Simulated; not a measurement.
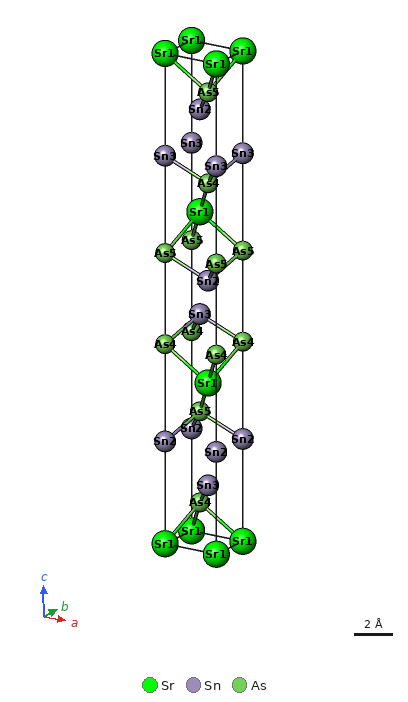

The structure (ball-and-stick view of the cell 3 times as large as that of the calculation, set on its symmetry axes, seen slightly off an axis; atoms are numbered from 1 in the order of the input). An atom can appear more than once, as a periodic image.

# Band-structure calculation of SrSn$_{2}$As$_{2}$

System: SrSn$_{2}$As$_{2}$ (R-3m, 5 atoms in the cell).
Method: DFT, PBE, plane waves, PAW, no spin polarisation.

The structure derives from an entry of the Crystallography Open Database. The geometry comes from this level: r2scan-rvv10. Figures and captions count atoms from 1; the log counts them from 0 in places.

## Input file
```yaml
crystal:
  lattice:
    - [2.113081996, 1.2199884592, 8.8729957044]
    - [-2.113081996, 1.2199884592, 8.8729957044]
    - [0.0, -2.4399769185, 8.8729957044]
  atoms:
    - { symbol: Sr, position: [0.0, 0.0, 0.0] }
    - { symbol: Sn, position: [0.2086884806, 0.2086884806, 0.2086884806] }
    - { symbol: Sn, position: [0.7913115194, 0.7913115194, 0.7913115194] }
    - { symbol: As, position: [0.4071247264, 0.4071247264, 0.4071247264] }
    - { symbol: As, position: [0.5928752736, 0.5928752736, 0.5928752736] }
kpoints:
  mp_grid: { grid: [8, 8, 8] }
  band_path:
    path:
      - [[0.0, 0.0, 0.0], [0.5, 0.5, 0.5], [0.8207301677209, 0.1792698322791, 0.5]]
      - [[0.5, -0.1792698322791, 0.1792698322791], [0.5, -2.423017468912e-16, -2.196445054741e-16], [0.0, 0.0, 0.0], [0.3396349161396, -0.3396349161396, -6.341483919114e-35]]
      - [[0.6603650838604, -1.080873289978e-16, 0.3396349161396], [0.5, 1.168349228709e-16, 0.5], [0.0, 0.0, 0.0]]
    npoints: 10
hamiltonian:
  xc: pbe
scf:
  occupations: { method: fermi_dirac, width: 0.02 }
  n_extra_bands: 5
output:
  forces: true
  stress: true
  eigenvalues: true
  write_density: true
  write_potential: true
  elf: true
  volumetric_format: npy
```

Run on 2 threads of AMD EPYC (Zen 3), 144 GiB of memory available, shared host.

Run as:
```bash
dft run input.yaml --threads 2 --pin off --max-ram 20275MiB --backend cpu --events-out ev --progress --plain --runs-dir out
```

## Output
```
basis.fft_grid_basis auto: the FFT boxes are laid along the combinations [[1, -1, 0], [0, 1, 0], [0, -1, 1]] of the cell's own vectors, 4.226, 9.202 and 4.226 Å long. The dense box has 30×64×30 points. Along the cell's own vectors, as sized, it would have 64×64×64, 4.55 times as many. Of the 12 symmetry operations that the crystal satisfies within crystal.symmetry.tolerance (time reversal apart; of a slab, those that keep its plane) the dense box along the cell's own vectors carries 12, and the one as laid loses 8 of those. basis.fft_grid_basis: typed keeps the cell's own vectors: state it where this run's energies or levels are differenced outside the engine with another run's, or held beside a run that keeps those vectors. Those combinations have planes normal to reciprocal vector 3, as the cell's own vectors have. Each planar average written beside output.write_density, output.write_potential has a row for each plane of the box: 30. The volumetric files lie along those combinations, not along the cell's own vectors: a cube or XSF file states them, and fields.json those of NumPy files.
scf.n_extra_bands = 5 over 34 filled bands (N_el = 68.0): the run solves 39 bands
Engine: dft, x86_64-unknown-linux-gnu
Pseudopotentials: kind: paw
Pseudopotential: Sr, paw, valence charge 10, recommended cutoff 420 eV (normal), Sr.paw
Pseudopotential: Sn, paw, valence charge 14, recommended cutoff 420 eV (normal), Sn.paw
Pseudopotential: As, paw, valence charge 15, recommended cutoff 420 eV (normal), As.paw
Functional definition: PBE
  parameter kappa = 0.804
  parameter beta = 0.06672455060314922
  exchange = pbe_x(kappa = kappa, mu = beta*pi^2/3)
  correlation = pbe_c(beta = beta)
Crystal: 5 atoms, lattice volume = 137.244 Å³
Basis set: ecut = 420 eV, 2651 PW (Γ), FFT grids on a1−a2, a2, −a2+a3, exchange–correlation on 60×128×60 points (8 copies of the dense FFT grid, shifted against one another)
Bands: 39, of which v1, the nominal top of the filled ones, is band 34 counted from 1 (33 counted from 0)
Symmetry: 12 space group operations
Space group: R-3m (ITA 166), of the structure as read, at distance tolerance 5.2e-5 Å
k-points: 65 of 512
Non-local potential: Sr, projectors of the file, l = 0: 3, l = 1: 2, l = 2: 2
Non-local potential: Sn, projectors of the file, l = 0: 2, l = 1: 2, l = 2: 2, l = 3: 2
Non-local potential: As, projectors of the file, l = 0: 2, l = 1: 2, l = 2: 3, l = 3: 1
PAW form: soft (Blöchl's): semilocal exchange-correlation on the pseudo side does not see the compensation charge
PAW one-centre angular grid: Sr, 110 points (default); XC on 64 Gauss nodes
PAW one-centre angular grid: Sn, 590 points (default); XC on 64 Gauss nodes
PAW one-centre angular grid: As, 590 points (default); XC on 64 Gauss nodes
Initial density: superposition of atomic densities (neutral atoms: chi_scale 0, normalization atom), corrected by the library's trained network
Initial wavefunctions: pseudopotential atomic-orbital guess
Functional: x = pbe(κ = 0.804, μ = 0.2195149727645171), c = pbe(β = 0.06672455060314922)
SCF iter   1: F=—  HF=-25307.660848 eV  |F-HF|=—  |Δ(HF+E_count)|=         —  Δρ=1.62e-3  dr2=7.05e-3  ethr=1.77e-3  ⟨swp⟩=8.9  Hψ=11825  notcnv=0
preconditioner: auto → Resta (q_TF=auto, 2.427 Å⁻¹)  ε∞=5.1  [insulator: Δε(μ)=0.118 eV  Ē_g=7.039 eV  σ=0.020 eV  W_gap=0.82  n_scr=36 (ndim 8)  ℏωp=14.2 eV  f_vac=0.000  D(μ)=0.07/eV (n_scr^D=0)  ε∞_Penn≈5.1]
SCF iter   2: F=—  HF=-25307.659505 eV  |F-HF|=—  |Δ(HF+E_count)|=   1.34e-3  Δρ=1.02e-3  dr2=4.05e-3  ethr=1.04e-5  ⟨swp⟩=2.6  Hψ=4923  notcnv=0  defer=38
SCF iter   3: F=—  HF=-25307.658959 eV  |F-HF|=—  |Δ(HF+E_count)|=   5.46e-4  Δρ=4.42e-4  dr2=4.59e-4  ethr=5.95e-6  ⟨swp⟩=2.3  Hψ=3161  notcnv=0  defer=39
SCF iter   4: F=—  HF=-25307.658952 eV  |F-HF|=—  |Δ(HF+E_count)|=   7.81e-6  Δρ=1.33e-4  dr2=1.05e-4  ethr=6.75e-7  ⟨swp⟩=2.5  Hψ=3876  notcnv=0  defer=39
SCF iter   5: F=—  HF=-25307.658946 eV  |F-HF|=—  |Δ(HF+E_count)|=   5.32e-6  Δρ=5.14e-5  dr2=9.85e-6  ethr=1.54e-7  ⟨swp⟩=2.0  Hψ=4640  notcnv=0  defer=39
SCF iter   6: F=—  HF=-25307.658941 eV  |F-HF|=—  |Δ(HF+E_count)|=   5.40e-6  Δρ=1.82e-5  dr2=6.73e-7  ethr=1.45e-8  ⟨swp⟩=2.0  Hψ=4640  notcnv=0  defer=39
SCF iter   7: F=-25307.658941 eV  HF=-25307.658941 eV  |F-HF|=2.68e-9  |Δ(HF+E_count)|=   2.84e-7  Δρ=4.79e-6  dr2=7.66e-8  ethr=1.47e-10  ⟨swp⟩=11.6  Hψ=21598  notcnv=0
SCF 1 converged in 7 iterations: F = -25307.658941 eV  dr2 = 7.66e-8
  greatest PAW one-centre occupation: 0.999 electrons in one spin orbital (limit 2), on the As atom at site 4 (counted from 0), in its partial waves of l = 2
NSCF: frozen V_eff on 73 k-points
SCF converged after 7 iterations
Free energy (F): -25307.658941 eV
Harris-Foulkes:  -25307.658941 eV  (|F-HF|=2.68e-9)
Internal energy: -25307.658801 eV  (E = F + TS)
E sigma→0 (E₀):  -25307.658871 eV
Entropy (-TS):   -0.000140 eV (-0.028 meV/atom)
Fermi energy:    9.935484 eV
--- Per-component energies (eV) ---
  E_band       = -761.486754
  E_kinetic    = 825.854073
  E_local      = -6344.384245  (includes V_loc(G=0)·N_el)
  E_nonlocal   = -1204.560231
  E_hartree    = 3380.092798
  E_xc         = -1098.661990
  E_vxc        = -514.801636  (∫ρ·V_xc dr)
  E_paw        = -14635.653653  (= ΣΔE_a)
  E_vpaw       = -283.777402  (= ΣTr[D̂ρ^β])
  E_aug_tail   = 0.000013  (compensation charges beyond the density's cutoff)
  E_ewald      = -6230.345566
  E_smearing   = -0.000140  (= −TS)
  E_closure    = 0.000000  (closes the sum)
  Σ components = -25307.658941   (vs F -25307.658941, Δ=0.00e0)
--- Forces (eV/Å), atoms counted from 1 ---
  atom   1  Sr    -0.00000000     0.00000000     0.00000000
  atom   2  Sn     0.00000000     0.00000000    -0.05211982
  atom   3  Sn     0.00000000    -0.00000000     0.05211982
  atom   4  As     0.00000000     0.00000000    -0.11436194
  atom   5  As     0.00000000    -0.00000000     0.11436194
  max |Σ_I F_I| component: 1.39e-17 eV/Å
--- Stress (GPa, compression-positive) ---
        2.066678       0.000000       0.000000
        0.000000       2.066678       0.000000
        0.000000       0.000000       1.958709
  P = ⅓ Tr σ = 2.0307 GPa (20.307 kbar)
--- Band table (eV; the first three rows and the last of 65) ---
  k-point 0: bands = ["-25.9204", "-25.6991", "-25.6991", "-25.6991", "-25.6991", "-25.6710", "-25.6710", "-25.6710", "-25.6710", "-25.6570", "-25.6569", "-12.0530", "-12.0530", "-12.0093", "-12.0093", "-11.9929", "-11.9591", "-11.9591", "-11.9412", "-11.9268", "-11.9268", "-8.0914", "-7.8899", "-7.8899", "-2.5154", "-1.8542", "1.9777", "5.1961", "7.3720", "8.0145", "8.0145", "8.4409", "8.4409", "9.9038", "10.0400", "10.8871", "10.8871", "12.5357", "12.6250"]
  k-point 1: bands = ["-25.9196", "-25.6991", "-25.6990", "-25.6990", "-25.6986", "-25.6710", "-25.6710", "-25.6709", "-25.6704", "-25.6569", "-25.6569", "-12.0518", "-12.0516", "-12.0099", "-12.0055", "-11.9892", "-11.9611", "-11.9606", "-11.9447", "-11.9281", "-11.9261", "-8.0795", "-7.9262", "-7.8971", "-2.3643", "-1.7623", "2.0688", "4.8129", "6.9401", "7.7362", "7.9302", "7.9393", "8.0237", "9.5197", "10.7220", "11.3206", "11.4310", "11.8612", "12.4811"]
  k-point 2: bands = ["-25.9178", "-25.6991", "-25.6988", "-25.6987", "-25.6974", "-25.6711", "-25.6710", "-25.6709", "-25.6688", "-25.6568", "-25.6568", "-12.0487", "-12.0481", "-12.0115", "-11.9957", "-11.9791", "-11.9699", "-11.9638", "-11.9510", "-11.9313", "-11.9252", "-8.0517", "-8.0105", "-7.9144", "-1.9410", "-1.5115", "2.2077", "3.9202", "5.7489", "7.3653", "7.3726", "7.7378", "8.1967", "8.4888", "10.6346", "11.2210", "11.4003", "11.7267", "12.7124"]
  k-point 64: bands = ["-25.9204", "-25.6991", "-25.6991", "-25.6991", "-25.6991", "-25.6710", "-25.6710", "-25.6709", "-25.6709", "-25.6570", "-25.6569", "-12.0530", "-12.0530", "-12.0093", "-12.0093", "-11.9929", "-11.9591", "-11.9591", "-11.9413", "-11.9269", "-11.9269", "-8.0919", "-7.8899", "-7.8899", "-2.2676", "-2.1683", "2.3012", "4.5156", "8.0008", "8.0008", "8.4437", "8.4437", "8.4540", "9.2325", "10.0156", "11.3207", "11.3207", "11.7754", "11.9317"]
```

## File rho_z.tsv
```
# z_ang	rho[e/angstrom^3]
# format = dft-planar-average/11
# lattice	2.113081996	1.219988459	8.872995704
# lattice	-2.113081996	1.219988459	8.872995704
# lattice	0.000000000	-2.439976918	8.872995704
# sites	5
# site	38	0.000000000	0.000000000	0.000000000
# site	50	0.000000000	-0.000000000	5.555075976
# site	50	0.000000000	-0.000000000	21.063911137
# site	33	0.000000000	-0.000000000	10.837247846
# site	33	0.000000000	-0.000000000	15.781739268
0.000000	3.234781e-1
0.306746	3.336718e-1
0.613491	3.621901e-1
0.920237	4.033120e-1
1.226982	4.479064e-1
1.533728	4.837545e-1
1.840473	4.997390e-1
2.147219	4.947577e-1
2.453964	4.843761e-1
2.760710	4.943268e-1
3.067455	5.385606e-1
3.374201	5.994852e-1
3.680946	6.366446e-1
3.987692	6.250878e-1
4.294437	5.848517e-1
4.601183	5.632234e-1
4.907929	5.848517e-1
5.214674	6.250878e-1
5.521420	6.366446e-1
5.828165	5.994852e-1
6.134911	5.385606e-1
6.441656	4.943268e-1
6.748402	4.843761e-1
7.055147	4.947577e-1
7.361893	4.997390e-1
7.668638	4.837545e-1
7.975384	4.479064e-1
8.282129	4.033120e-1
8.588875	3.621901e-1
8.895620	3.336718e-1
```

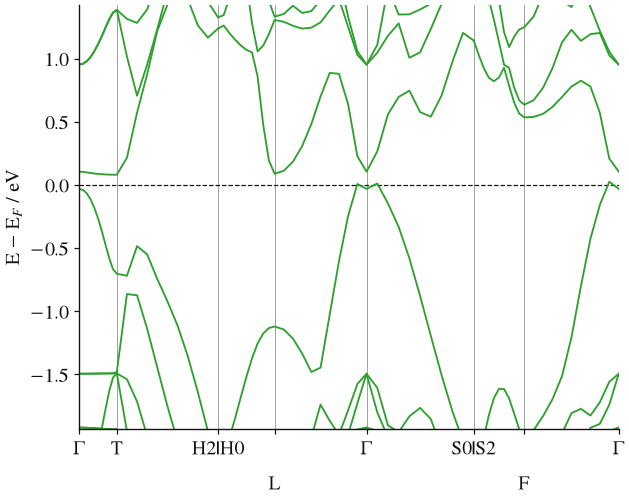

Band structure along Γ–T–H2|H0–L–Γ–S0|S2–F–Γ, with energies from the Fermi level.

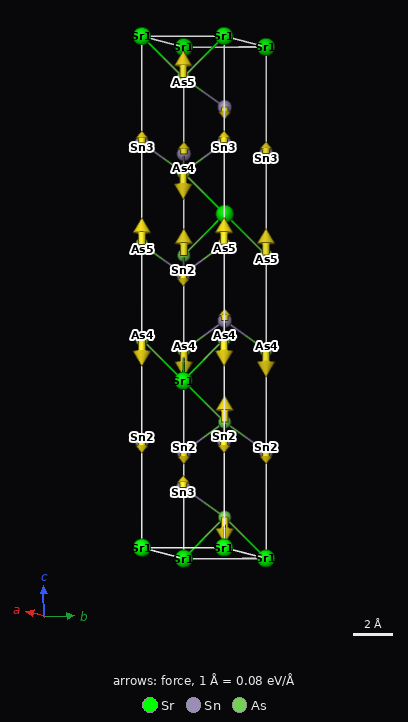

Forces on the atoms as yellow arrows (ball-and-stick view of the cell 3 times as large as that of the calculation, set on its symmetry axes, seen at an oblique angle; atoms are numbered from 1 in the order of the input). The largest act on As4, As5 (0.11 eV/Å); Sn2, Sn3 (0.05 eV/Å). The geometry is not a stationary point of this energy.

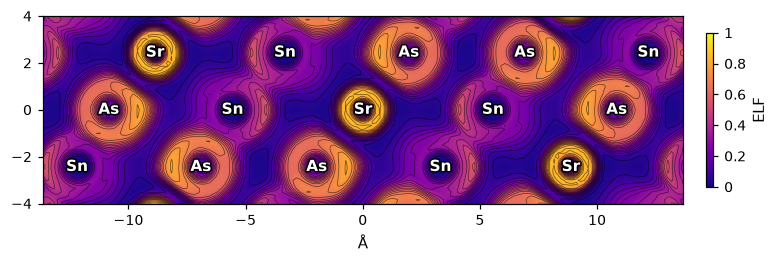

ELF on the (110) plane of the conventional cell. The section cuts through Sr, Sn and As sites. Sn–As (2.79 Å): the ELF is about 0.55 at the midpoint. Sr–As (3.13 Å): the ELF peaks at about 0.70 in the valence shell of As, 1.1 Å from its nucleus, and drops to about 0.10 between the two atoms, which marks ionic bonding with no shared pair. The strong features right at Sr lie inside the PAW spheres (semicore, d or f shells) and say nothing about bonding. The fields are those of the smooth PAW valence density.

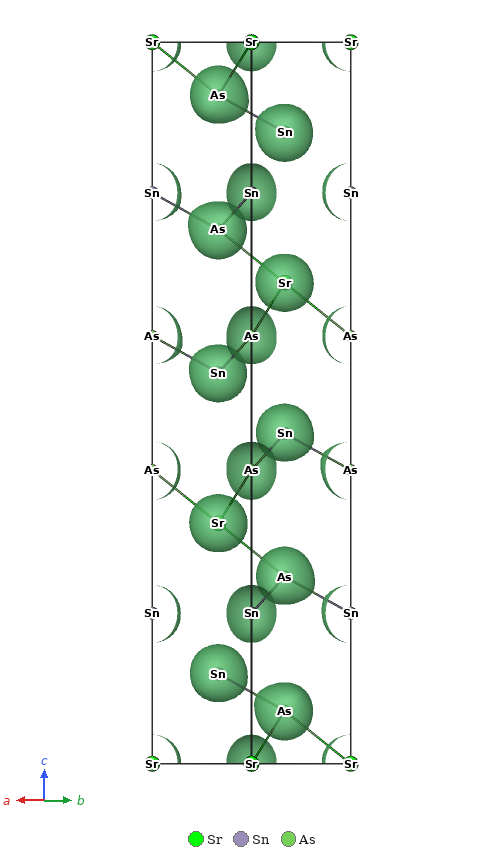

Isosurface of the valence charge density (pseudo) at 0.4 e/Å³ (green), seen along [110]. Sticks mark near contacts. The outline is the cell set on symmetry axes. At this value the density breaks into separate islands; it holds about 80 % of the electrons treated as valence (semicore included). It is pinched off along the Sn–As (2.79 Å) and Sr–As (3.13 Å) contacts. On the grid the lowest density along these lines, outside the cores, is 0.33 e/Å³ (Sn–As, 2.79 Å) and 0.15 e/Å³ (Sr–As, 3.13 Å).

## Summary

| quantity | value |
| --- | --- |
| outcome | converged |
| space group (tolerance 0.01 Å) | R-3m (166) |
| electrons treated | 68 |
| free energy | −25307.6589 eV |
| Fermi energy | 9.935 eV |
| band gap | 0.06 eV |
| pressure | 2.03 GPa |
| largest force (length of the vector) | 0.114 eV/Å |
| wall time | 11 s (CPU time 22 s) |
| peak memory | 0.83 GiB |
